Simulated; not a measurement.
# The interstitial Mg_i (void) in AlN (F-43m) at charge +1

Aim: the structure, spin and electronic states of Mg_i (void) in AlN (F-43m) with charge +1. The model is a cell of 54 host atoms with 1 Mg put in.

Program: an electronic-structure code. Level of theory: plane-wave PAW DFT, r2SCAN; relaxation and single points of a defect supercell at fixed charge in a uniform background. Results are calculated unless marked as measured.

## Step 1: Starting point

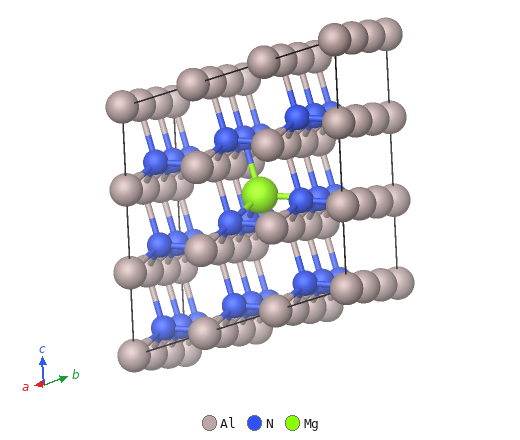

The cell as given, slightly off an axis (aluminium light grey, nitrogen blue, magnesium green). Bonds to atoms that aren't drawn are left out. Some periodic images of atoms are drawn too.

The cell holds 55 atoms: 27 Al, 27 N and 1 Mg. Cell: a = 9.269 Å, b = 9.269 Å, c = 9.269 Å, α = 60.0°, β = 60.0°, γ = 60.0°. It derives from AlN (space group F-43m). Nearest the centre at fractional (0.167, 0.833, 0.833): Mg55 at 0.00 Å, N18 at 1.89 Å, N36 at 1.89 Å, N14 at 1.89 Å, N6 at 1.89 Å, Al35 at 2.18 Å, Al31 at 2.18 Å, Al23 at 2.18 Å. The cell carries charge +1.

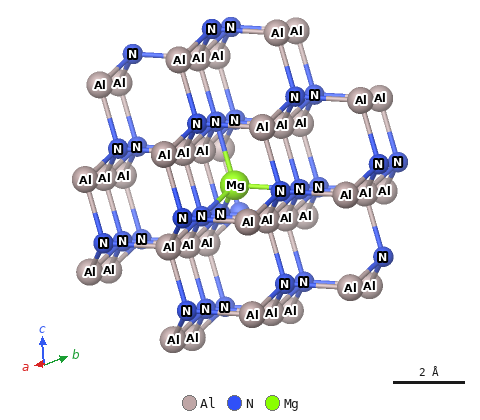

The atoms within 5 Å of the centre.

Coordinates:

```xyz
55
Lattice="0.0000 6.5542 6.5542 6.5542 0.0000 6.5542 6.5542 6.5542 0.0000" Properties=species:S:1:pos:R:3 pbc="T T T"
Al    0.0000    0.0000    0.0000
N     1.0924    1.0924    1.0924
Al    2.1847    2.1847    0.0000
N     3.2771    3.2771    1.0924
Al    4.3695    4.3695    0.0000
N     5.4618    5.4618    1.0924
Al    2.1847    0.0000    2.1847
N     3.2771    1.0924    3.2771
Al    4.3695    2.1847    2.1847
N     5.4618    3.2771    3.2771
Al    6.5542    4.3695    2.1847
N     7.6466    5.4618    3.2771
Al    4.3695    0.0000    4.3695
N     5.4618    1.0924    5.4618
Al    6.5542    2.1847    4.3695
N     7.6466    3.2771    5.4618
Al    8.7389    4.3695    4.3695
N     9.8313    5.4618    5.4618
Al    0.0000    2.1847    2.1847
N     1.0924    3.2771    3.2771
Al    2.1847    4.3695    2.1847
N     3.2771    5.4618    3.2771
Al    4.3695    6.5542    2.1847
N     5.4618    7.6466    3.2771
Al    2.1847    2.1847    4.3695
N     3.2771    3.2771    5.4618
Al    4.3695    4.3695    4.3695
N     5.4618    5.4618    5.4618
Al    6.5542    6.5542    4.3695
N     7.6466    7.6466    5.4618
Al    4.3695    2.1847    6.5542
N     5.4618    3.2771    7.6466
Al    6.5542    4.3695    6.5542
N     7.6466    5.4618    7.6466
Al    8.7389    6.5542    6.5542
N     9.8313    7.6466    7.6466
Al    0.0000    4.3695    4.3695
N     1.0924    5.4618    5.4618
Al    2.1847    6.5542    4.3695
N     3.2771    7.6466    5.4618
Al    4.3695    8.7389    4.3695
N     5.4618    9.8313    5.4618
Al    2.1847    4.3695    6.5542
N     3.2771    5.4618    7.6466
Al    4.3695    6.5542    6.5542
N     5.4618    7.6466    7.6466
Al    6.5542    8.7389    6.5542
N     7.6466    9.8313    7.6466
Al    4.3695    4.3695    8.7389
N     5.4618    5.4618    9.8313
Al    6.5542    6.5542    8.7389
N     7.6466    7.6466    9.8313
Al    8.7389    8.7389    8.7389
N     9.8313    9.8313    9.8313
Mg   10.9236    6.5542    6.5542
```

Known beforehand: the electronic dielectric constant, 4.64, and the static one, 8.51, computed on the host (DFPT, PBEsol, on the r2SCAN cell), and a cell off the functional's own equilibrium shifts the ionic part.

The cell's shortest repeat is 9.3 Å.

The run is spin-polarised, with the moment locked to 1 μB.

## Step 2: Geometry, r2SCAN

Each atom starts 0.05 Å or so off its site in a random direction: a symmetric start keeps its symmetry, and would miss off-centre moves and Jahn–Teller distortions. Forces are taken at one point at (¼, ¼, ¼). The cell holds 1 electron fewer than the neutral one, with a uniform background that keeps it neutral on the whole. The electron count is odd, so at least one spin is unpaired; this run locks the moment at 1 μB.

The input, qp1_M1.relax/input.yaml:

```yaml
crystal:
  lattice:
    - [0.0, 2.18472995, 2.18472995]
    - [2.18472995, 0.0, 2.18472995]
    - [2.18472995, 2.18472995, 0.0]
  atoms:
    - { symbol: Al, position: [0.0, 0.0, 0.0] }
    - { symbol: "N", position: [0.25, 0.25, 0.25] }
  supercell: [3, 3, 3]
  defects:
    - { interstitial: { symbol: Mg, position: [0.166667, 0.833333, 0.833333] } }
total_charge: 1
basis:
  ecutwfc: 500
  xc_grid: 2
hamiltonian:
  xc: r2scan
  pseudopotentials: { kind: paw, paw: { folder: soft_1 } }
kpoints:
  mp_grid: { grid: [1, 1, 1], shift: [0.25, 0.25, 0.25] }
magnetization:
  spin_polarized: true
  initial_magnetization: 1
  spin_locking: { lock_magnetization: hard }
scf:
  occupations: { method: fixed }
  max_iter: 60
output:
  forces: true
  charged_corrections: { epsilon: 4.64, static_epsilon: 8.51 }
relax:
  f_tol: 0.02
  max_steps: 80
  random_displacement: { amplitude: 0.05, seed: 1286 }
checkpoint:
  write: "../qp1_M1.relax.run"
  compress: false
  write_wavefunctions: true
  write_every: 100000
```

Launch:

```
dft run input.yaml --threads 4 --pin off --max-ram 7536MiB --backend cpu --events-out ev --progress --plain --runs-dir out
```

Numbers of over 12 decimals in the logs are rounded to 6 here.

Output:

```text
[... repeated set-up lines and file paths are left out, and long positions are rounded to six places ...]
Warning: This run holds its total moment fixed (magnetization.spin_locking.lock_magnetization: hard) and mixes its density by anderson or broyden (scf.mixing.algorithm, typed or taken by auto). [...]
Engine: dft, aarch64-unknown-linux-gnu
Pseudopotentials: kind: paw
Pseudopotential: Al, paw, valence charge 3, recommended cutoff 500 eV (meta_gga), soft_1/Al.paw
Pseudopotential: N, paw, valence charge 5, recommended cutoff 500 eV (meta_gga), soft_1/N.paw
Pseudopotential: Mg, paw, valence charge 10, recommended cutoff 500 eV (meta_gga), soft_1/Mg.paw
Functional definition: r2SCAN
  parameter k0 = 0.174
  parameter k1 = 0.065
  parameter a1 = 4.9479
  exchange = r2scan_x(k0 = k0, k1 = k1, a1 = a1)
  correlation = r2scan_c
Crystal: 55 atoms, lattice volume = 563.102 Å³
Basis set: ecut = 500 eV, 14331 PW (Γ), exchange–correlation on 144×144×144 points (8 copies of the dense FFT grid, shifted against one another)
Bands: 168, of which v1, the nominal top of the filled ones, is band 113 counted from 1 (112 counted from 0)
Symmetry: 1 space group operations
k-points: 1
Non-local potential: Al, projectors of the file, l = 0: 2, l = 1: 2, l = 2: 1
Non-local potential: N, projectors of the file, l = 0: 2, l = 1: 2, l = 2: 1
Non-local potential: Mg, projectors of the file, l = 0: 3, l = 1: 2, l = 2: 1
PAW form: soft (Blöchl's): semilocal exchange-correlation on the pseudo side does not see the compensation charge
PAW frozen core: Al, regenerated for the run's functional (the file was generated under x = pbe(κ = 0.804, μ = 0.219515), c = pbe(β = 0.066725))
PAW frozen core: N, regenerated for the run's functional (the file was generated under x = pbe(κ = 0.804, μ = 0.219515), c = pbe(β = 0.066725))
PAW frozen core: Mg, regenerated for the run's functional (the file was generated under x = pbe(κ = 0.804, μ = 0.219515), c = pbe(β = 0.066725))
PAW one-centre angular grid: Al, 302 points (default); XC on 160 Gauss nodes
PAW one-centre angular grid: N, 302 points (default); XC on 160 Gauss nodes
PAW one-centre angular grid: Mg, 302 points (default); XC on 224 Gauss nodes
Initial density: superposition of atomic densities (chi_scale 0.1, normalization cell, long waves kept (reshape's long-wave potential 0.32 eV rms))
Starting moments: Σ|m| = 1 μB on 55 of 55 sites
Initial wavefunctions: pseudopotential atomic-orbital guess
Functional: x = r2scan, c = r2scan; τ floored in thin density (d = 2e-4 eV/Å³)
SCF iter   1: F=—  HF=-27021.130405 eV  |F-HF|=—  |Δ(HF+E_count)|=         —  Δρ=6.95e-2 (↑6.95e-2 ↓6.95e-2)  dr2=1.37e2  dr2_τ=3.77e0  dr2_m=8.59e-2  M=1.000 μB ∫|m|=1.005 μB  β_m=1.20  ethr=3.10e-3  ⟨swp⟩=5.0  Hψ=1150  notcnv=0  defer=104
preconditioner: auto → Resta (q_TF=auto, 2.341 Å⁻¹)  ε∞=3.3  [insulator: Δε(μ)=0.238 eV  Ē_g=15.269 eV  n_scr=112 (ndim 8)  ℏωp=23.1 eV  f_vac=0.000  ε∞_Penn≈3.3]
spin=Collinear: Resta preconditioning applied to the charge; magnetization (m = ρ↑ − ρ↓) channel mixes plain (no charge-response kernel on spin).
SCF iter   2: F=—  HF=-26994.164838 eV  |F-HF|=—  |Δ(HF+E_count)|=    2.70e1  Δρ=3.64e-2 (↑3.63e-2 ↓3.64e-2)  dr2=3.95e1  dr2_τ=2.91e-1  dr2_m=1.71e-2  M=1.000 μB ∫|m|=1.103 μB  β_m=1.20  ethr=3.10e-3  ⟨swp⟩=3.0  Hψ=585  notcnv=0  defer=105  κ⁻¹=1.0e0(r=1)
SCF iter   3: F=—  HF=-26988.564124 eV  |F-HF|=—  |Δ(HF+E_count)|=    5.60e0  Δρ=1.81e-2 (↑1.80e-2 ↓1.81e-2)  dr2=5.21e0  dr2_τ=1.20e-1  dr2_m=1.36e-2  M=1.000 μB ∫|m|=1.154 μB  β_m=1.20  ethr=3.10e-3  ⟨swp⟩=3.0  Hψ=710  notcnv=0  defer=106  κ⁻¹=6.9e-2(r=2)
SCF iter   4: F=—  HF=-26989.206404 eV  |F-HF|=—  |Δ(HF+E_count)|=   6.42e-1  Δρ=1.22e-2 (↑1.22e-2 ↓1.19e-2)  dr2=1.74e0  dr2_τ=2.36e-2  dr2_m=1.19e-2  M=1.000 μB ∫|m|=1.114 μB  β_m=1.20  ethr=2.32e-3  ⟨swp⟩=3.0  Hψ=411  notcnv=0  defer=105  κ⁻¹=1.1e-2(r=3)
SCF iter   5: F=—  HF=-26989.521001 eV  |F-HF|=—  |Δ(HF+E_count)|=   3.15e-1  Δρ=7.57e-3 (↑7.57e-3 ↓5.20e-3)  dr2=1.32e0  dr2_τ=4.71e-3  dr2_m=2.22e-2  M=1.000 μB ∫|m|=1.131 μB  β_m=1.20  ethr=7.71e-4  ⟨swp⟩=2.5  Hψ=580  notcnv=0  defer=107  κ⁻¹=1.5e-3(r=4)
SCF iter   6: F=—  HF=-26989.521972 eV  |F-HF|=—  |Δ(HF+E_count)|=   9.72e-4  Δρ=7.50e-3 (↑7.50e-3 ↓5.20e-3)  dr2=1.30e0  dr2_τ=4.61e-3  dr2_m=2.09e-2  M=1.000 μB ∫|m|=1.129 μB  β_m=1.20  ethr=5.87e-4  ⟨swp⟩=1.0  Hψ=238  notcnv=0  defer=99  κ⁻¹=1.7e-6(r=5)
SCF iter   7: F=—  HF=-26989.286258 eV  |F-HF|=—  |Δ(HF+E_count)|=   2.36e-1  Δρ=3.04e-3 (↑3.04e-3 ↓2.79e-3)  dr2=9.48e-2  dr2_τ=3.09e-3  dr2_m=1.97e-2  M=1.000 μB ∫|m|=1.106 μB  β_m=1.20  ethr=5.79e-4  ⟨swp⟩=3.5  Hψ=655  notcnv=0  defer=104  κ⁻¹=8.4e-7(r=6)
SCF iter   8: F=—  HF=-26989.365898 eV  |F-HF|=—  |Δ(HF+E_count)|=   7.96e-2  Δρ=2.69e-3 (↑2.69e-3 ↓1.24e-3)  dr2=1.44e-1  dr2_τ=6.25e-4  dr2_m=1.04e-2  M=1.000 μB ∫|m|=1.104 μB  β_m=1.20  ethr=4.21e-5  ⟨swp⟩=3.0  Hψ=527  notcnv=0  defer=107  κ⁻¹=8.4e-7(r=7)
SCF iter   9: F=—  HF=-26989.373782 eV  |F-HF|=—  |Δ(HF+E_count)|=   7.88e-3  Δρ=1.63e-3 (↑1.63e-3 ↓6.54e-4)  dr2=4.44e-2  dr2_τ=1.78e-4  dr2_m=4.47e-3  M=1.000 μB ∫|m|=1.121 μB  β_m=1.20  ethr=4.21e-5  ⟨swp⟩=3.0  Hψ=469  notcnv=0  defer=107  κ⁻¹=5.3e-7(r=8)
SCF iter  10: F=—  HF=-26989.399367 eV  |F-HF|=—  |Δ(HF+E_count)|=   2.56e-2  Δρ=2.04e-3 (↑2.04e-3 ↓3.56e-4)  dr2=7.28e-2  dr2_τ=1.59e-4  dr2_m=5.42e-3  M=1.000 μB ∫|m|=1.135 μB  β_m=1.20  ethr=1.97e-5  ⟨swp⟩=3.0  Hψ=471  notcnv=0  defer=107  κ⁻¹=1.3e-6(r=8)
SCF iter  11: F=—  HF=-26989.400025 eV  |F-HF|=—  |Δ(HF+E_count)|=   6.58e-4  Δρ=2.06e-3 (↑2.06e-3 ↓3.57e-4)  dr2=7.40e-2  dr2_τ=1.63e-4  dr2_m=5.49e-3  M=1.000 μB ∫|m|=1.135 μB  β_m=1.20  ethr=1.97e-5  ⟨swp⟩=1.0  Hψ=352  notcnv=0  defer=107  κ⁻¹=5.8e-7(r=8)
SCF iter  12: F=—  HF=-26989.395361 eV  |F-HF|=—  |Δ(HF+E_count)|=   4.66e-3  Δρ=2.20e-3 (↑2.20e-3 ↓3.52e-4)  dr2=8.66e-2  dr2_τ=1.93e-4  dr2_m=6.23e-3  M=1.000 μB ∫|m|=1.138 μB  β_m=1.20  ethr=1.97e-5  ⟨swp⟩=2.5  Hψ=406  notcnv=0  defer=107  κ⁻¹=8.8e-7(r=8)
SCF iter  13: F=—  HF=-26989.399988 eV  |F-HF|=—  |Δ(HF+E_count)|=   4.63e-3  Δρ=2.21e-3 (↑2.21e-3 ↓3.49e-4)  dr2=8.72e-2  dr2_τ=1.93e-4  dr2_m=6.26e-3  M=1.000 μB ∫|m|=1.138 μB  β_m=1.20  ethr=1.97e-5  ⟨swp⟩=2.0  Hψ=402  notcnv=0  defer=107  κ⁻¹=1.1e-6(r=8)
SCF iter  14: F=—  HF=-26989.380590 eV  |F-HF|=—  |Δ(HF+E_count)|=   1.94e-2  Δρ=1.79e-3 (↑1.79e-3 ↓4.02e-4)  dr2=5.97e-2  dr2_τ=1.36e-4  dr2_m=4.00e-3  M=1.000 μB ∫|m|=1.140 μB  β_m=1.20  ethr=1.97e-5  ⟨swp⟩=3.0  Hψ=468  notcnv=0  defer=107  κ⁻¹=1.2e-6(r=8)
[...]
SCF iter   2: F=—  HF=-26994.681772 eV  |F-HF|=—  |Δ(HF+E_count)|=   1.38e-5  Δρ=5.94e-5 (↑5.94e-5 ↓5.90e-5)  dr2=6.85e-5  dr2_τ=3.75e-7  dr2_m=1.71e-8  M=1.000 μB ∫|m|=1.114 μB  β_m=1.20  ethr=5.74e-8  ⟨swp⟩=1.5  Hψ=462  notcnv=0  defer=98  κ⁻¹=1.0e0(r=1)
SCF iter   3: F=—  HF=-26994.681530 eV  |F-HF|=—  |Δ(HF+E_count)|=   2.42e-4  Δρ=2.72e-5 (↑2.64e-5 ↓2.72e-5)  dr2=1.20e-5  dr2_τ=1.11e-7  dr2_m=2.89e-8  M=1.000 μB ∫|m|=1.114 μB  β_m=1.20  ethr=3.05e-8  ⟨swp⟩=2.5  Hψ=461  notcnv=0  defer=98  κ⁻¹=2.3e-1(r=2)
SCF iter   4: F=—  HF=-26994.681531 eV  |F-HF|=—  |Δ(HF+E_count)|=   1.32e-6  Δρ=1.06e-5 (↑1.06e-5 ↓1.04e-5)  dr2=2.07e-6  dr2_τ=1.57e-8  dr2_m=2.75e-9  M=1.000 μB ∫|m|=1.114 μB  β_m=1.20  ethr=5.32e-9  ⟨swp⟩=2.0  Hψ=424  notcnv=0  defer=98  κ⁻¹=5.7e-3(r=3)
SCF iter   5: F=—  HF=-26994.681531 eV  |F-HF|=—  |Δ(HF+E_count)|=   3.02e-7  Δρ=4.23e-6 (↑4.23e-6 ↓4.13e-6)  dr2=2.64e-7  dr2_τ=2.54e-9  dr2_m=6.04e-9  M=1.000 μB ∫|m|=1.114 μB  β_m=1.20  ethr=9.22e-10  ⟨swp⟩=2.0  Hψ=461  notcnv=0  defer=98  κ⁻¹=1.1e-3(r=4)
SCF iter   6: F=—  HF=-26994.681531 eV  |F-HF|=—  |Δ(HF+E_count)|=   8.31e-8  Δρ=2.34e-6 (↑2.10e-6 ↓2.34e-6)  dr2=6.60e-8  dr2_τ=6.34e-10  dr2_m=1.15e-9  M=1.000 μB ∫|m|=1.114 μB  β_m=1.20  ethr=4.44e-11  ⟨swp⟩=3.5  Hψ=795  notcnv=0  κ⁻¹=4.2e-4(r=5)
SCF iter   7: F=—  HF=-26994.681531 eV  |F-HF|=—  |Δ(HF+E_count)|=   2.02e-8  Δρ=1.25e-6 (↑1.25e-6 ↓1.14e-6)  dr2=1.86e-8  dr2_τ=1.96e-10  dr2_m=2.36e-10  M=1.000 μB ∫|m|=1.114 μB  β_m=1.20  ethr=2.93e-11  ⟨swp⟩=3.0  Hψ=779  notcnv=0  κ⁻¹=9.5e-5(r=6)
SCF iter   8: F=-26994.681531 eV  HF=-26994.681531 eV  |F-HF|=1.44e-9  |Δ(HF+E_count)|=   9.96e-9  Δρ=4.05e-7 (↑3.84e-7 ↓4.05e-7)  dr2=1.91e-9  dr2_τ=2.76e-11  dr2_m=3.51e-11  M=1.000 μB ∫|m|=1.114 μB  ethr=8.28e-12  ⟨swp⟩=3.0  Hψ=684  notcnv=0
SCF 8 converged in 8 iterations: F = -26994.681531 eV  dr2 = 1.91e-9
relax step   8: F+E_penalty+E_count = -26994.68153146 eV  Δ(F+E_penalty+E_count) = -1.267e-4 eV  max|allowed force component| = 5.244e-3 eV/Å  Δτ_max = 0.0026 Å  (8 SCF iters, accepted)
NSCF: frozen V_eff on 1 k-points
the band table was solved once a step of the walk had ended and its energy, with any forces and stress, was formed, with the checks that follow a solve (1969 applications of the Hamiltonian). They found nothing against the state; [...]
iter 1 solved again at ethr=1.00e-12 eV; its pass at ethr=3.10e-3 eV (dr2=1.92e-9 eV) is discarded
SCF iter   1: F=—  HF=-26994.681531 eV  |F-HF|=—  |Δ(HF+E_count)|=         —  Δρ=4.05e-7 (↑3.84e-7 ↓4.05e-7)  dr2=1.91e-9  dr2_τ=2.76e-11  dr2_m=3.47e-11  M=1.000 μB ∫|m|=1.114 μB  β_m=1.20  ethr=1.00e-12  ⟨swp⟩=2.5  Hψ=1147  notcnv=0
SCF iter   2: F=-26994.681531 eV  HF=-26994.681531 eV  |F-HF|=8.48e-10  |Δ(HF+E_count)|=  7.86e-10  Δρ=2.86e-7 (↑2.86e-7 ↓2.81e-7)  dr2=1.05e-9  dr2_τ=1.31e-11  dr2_m=1.67e-12  M=1.000 μB ∫|m|=1.114 μB  ethr=1.00e-12  ⟨swp⟩=2.0  Hψ=491  notcnv=0
SCF 9 converged in 2 iterations: F = -26994.681531 eV  dr2 = 1.05e-9
NSCF: frozen V_eff on 1 k-points
the band table was solved once a step of the walk had ended and its energy, with any forces and stress, was formed, with the checks that follow a solve (1306 applications of the Hamiltonian). They found nothing against the state; [...]
SCF converged after 2 iterations
Stability not checked: this state was not tested for a lower state beside it, because the mixer in use, unlike msr1, does not test its closes by its own steps (another_mixer; see scf.mixing.algorithm and scf.lower_state_search)
Magnetization: 1.0000 μB (113.0000 up, 112.0000 down)
Absolute magnetization: 1.1126 μB (∫|ρ↑−ρ↓|, with the PAW one-centre terms)
Spin contamination: 0.0043 ħ² per cell (⟨S²⟩ above its minimum at these occupations)
Per-site moments (μB) at R_I (Å): [(0.0030943, 0.750717), (0.000918737, 0.752647), (0.000785229, 0.776091), [... 52 left out ...]
Free energy (F): -26994.681531 eV
Harris-Foulkes:  -26994.681531 eV  (|F-HF|=8.48e-10)
Internal energy: -26994.681531 eV  (E = F + TS)
E sigma→0 (E₀):  -26994.681531 eV
Fermi energy:    11.101580 (↑ 11.101580, ↓ 6.939753) eV
--- Per-component energies (eV) ---
  E_band       = 32.691959
  E_kinetic    = 4345.786696
  E_local      = -7779.050044  (includes V_loc(G=0)·N_el)
  E_nonlocal   = 1371.477663
  E_hartree    = 2927.677406
  E_xc         = -2623.528705
  E_vxc        = -3216.382037  (∫ρ·V_xc dr)
  E_paw        = -16636.518985  (= ΣΔE_a)
  E_vpaw       = -716.096191  (= ΣTr[D̂ρ^β])
  E_aug_tail   = -0.000235  (compensation charges beyond the density's cutoff)
  E_vtau       = 171.601409  (kinetic-family band-sum trace: ∫τ·v_τ [+ j·A + Jᵃ·Aᵃ] dr)
  E_ewald      = -8598.077951
  E_core_change = -2.447376  (= ΣΔE_core)
  E_smearing   = -0.000000  (= −TS)
  E_closure    = -0.000000  (closes the sum)
  E_deformation_potential = 17.629113  (in the stress; not in F)
  Σ components = -26994.681531   (vs F -26994.681531, Δ=0.00e0)
--- Forces (eV/Å), atoms counted from 1 ---
  atom   1  Al    -0.00309260     0.00088431    -0.00224298
  atom   2  N      0.00163491     0.00180654     0.00333362
  [... 2 atoms left out ...]
  atom   5  Al    -0.00021350     0.00311235     0.00354882
  atom   6  N     -0.00159642    -0.00318018    -0.00146018
  [... 6 atoms left out ...]
  atom  13  Al    -0.00169654     0.00106537    -0.00064504
  atom  14  N      0.00265927    -0.00028990     0.00021432
  [... 3 atoms left out ...]
  atom  18  N     -0.00180377     0.00075269     0.00232885
  [... 4 atoms left out ...]
  atom  23  Al    -0.00500276    -0.00015656    -0.00015622
  [... 7 atoms left out ...]
  atom  31  Al    -0.00248712     0.00076438    -0.00064004
  [... 3 atoms left out ...]
  atom  35  Al    -0.00046942    -0.00176950    -0.00006839
  atom  36  N     -0.00135521    -0.00049944     0.00003183
  [... 18 atoms left out ...]
  atom  55  Mg     0.00172797     0.00049194    -0.00448532
  max |Σ_I F_I| component: 2.02e-2 eV/Å
--- Charged-cell corrections in eV (Makov–Payne, q = +1.000 e, ε = 8.510) ---
  F (periodic)     = -26994.681531  (uncorrected; the corrections below are reported, never added to it)
  E_corr1          = +0.295917  (monopole, q²α_M/2εL)
  F Makov-Payne    = -26994.385615  (F + E_corr1; no measured alignment; for a localised charge, not one spread in a band: unchecked)
  no potential alignment in this run, which stands beside a crystal: run the host's input off dft write-host-input, and read the two finished runs by dft place-levels (neither reads a slab, a wire or a sheet, whose cell leaves a vacuum)
--- Band table (eV) ---
  k-point 0 ↑: bands = ["-68.7084", "-33.8785", "-33.8755", "-33.8429", [... 160 left out ...] "18.7712", "18.8333", "18.8880", "18.9909"]
  k-point 0 ↓: bands = ["-68.6989", "-33.8717", "-33.8687", "-33.8153", [... 160 left out ...] "18.8355", "18.9055", "18.9719", "19.0797"]
--- Relaxed structure (8 steps of the walk, 8 accepted, 0 SCFs on fresh bases) ---
  F+E_penalty+E_count = -26994.68153146 eV   max|allowed force component| = 5.244e-3 eV/Å
  atoms:
    - { symbol: Al, position: [-0.014730, 0.013561, 0.016145] }
    - { symbol: N, position: [0.085046, 0.085898, 0.084199] }
    [... 2 atoms left out ...]
    - { symbol: Al, position: [-0.014934, 0.013250, 0.650581] }
    - { symbol: N, position: [0.084114, 0.082771, 0.749600] }
    [... 6 atoms left out ...]
    - { symbol: Al, position: [-0.006310, 0.649169, 0.010815] }
    - { symbol: N, position: [0.078359, 0.756996, 0.085787] }
    [... 3 atoms left out ...]
    - { symbol: N, position: [0.078864, 0.756807, 0.744410] }
    [... 4 atoms left out ...]
    - { symbol: Al, position: [0.350660, 0.013590, 0.650755] }
    [... 7 atoms left out ...]
    - { symbol: Al, position: [0.345819, 0.648778, 0.011328] }
    [... 3 atoms left out ...]
    - { symbol: Al, position: [0.345354, 0.649118, 0.659199] }
    - { symbol: N, position: [0.420350, 0.757016, 0.743830] }
    [... 18 atoms left out ...]
    - { symbol: Mg, position: [0.168068, 0.831109, 0.833470] }
```

Elapsed: 3 min, on 4 threads of Arm Neoverse V2, shared host; peak memory 1.9 GiB.

(Part 1 of 2 ends here.)

[Logs are printed without paths, hosts, clocks, repeated set-up lines and the standing remarks that a program may print on its own settings, such as how far it seeks lower states.]

[Hosts, paths, dates, database ids (printed as entryN), source tags and the programs' standing remarks are cut or masked in the printed files.]

[A defect's name tells the site on which it was built; relaxed atoms can leave that site.]

[For some hosts the program warned that the k-mesh of the response run may be too coarse for force constants and the static dielectric constant; such warnings are not shown here.]
